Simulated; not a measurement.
# How the atoms of InSe vibrate

InSe in the trigonal space group R3m, a = 4.019 Å and c = 25.247 Å. Drawn is one of the zone-centre modes. The arrows give direction and relative size of each atom's displacement. Modes computed with r²SCAN+rvv10 by finite displacements in a 1 × 1 × 1 supercell (a plane-wave cutoff of 500 eV and 9 × 9 × 9 k-points for the unit cell), at the computed lattice constants.

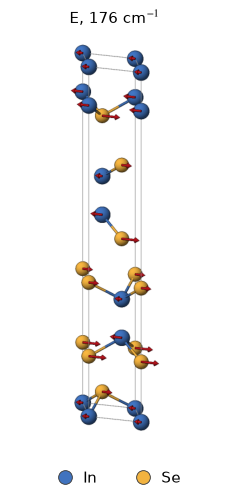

The E mode at 176 cm⁻¹ is twofold, so the motion can also point elsewhere; in it Se has 60 % of the kinetic energy.

The run (finite-displacement phonons, r2SCAN+rVV10, InSe, 4 atoms, k-mesh 9×9×9, cutoff 500 eV, supercell 1×1×1) took 4.2 min on 8 threads of AMD EPYC 7B13 (Zen 3), shared host.
